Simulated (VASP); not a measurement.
# Structure of CrAgSe₂

CrAgSe₂, trigonal, space group R3m (No. 160); a = 3.628 Å and c = 20.450 Å. This is the relaxed structure, by LDA in VASP.

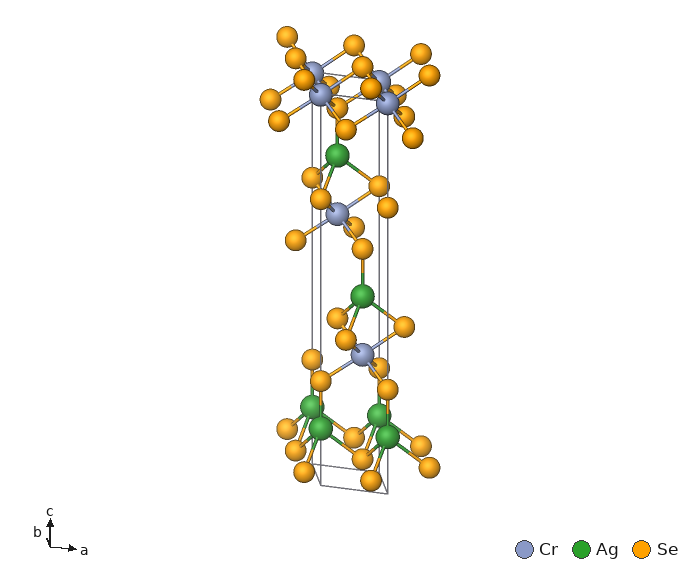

Thin lines mark the conventional cell. Atoms beyond the cell are drawn where they complete the neighbours of those inside.

Around each Cr lie six Se, at the corners of an octahedron, 2.46–2.51 Å away. Each Ag has four Se neighbours, one at 2.47 Å and three at 2.68 Å. The CrSe₆ octahedra share edges with one another. The bonds link all atoms into one three-dimensional net.

The conventional cell holds 3 formula units in 233.1 Å³, which makes a density of 6.79 g/cm³. The relaxed cell's volume is 6.5 % smaller than the measured one.

Measured cost: 3.8 min on 4 MPI ranks of AMD EPYC 9R45 (Zen 5), shared host (VASP, cell relaxation, LDA, spin-polarised, CrAgSe2, 4 atoms, k-mesh 9×9×9, cutoff 400 eV).
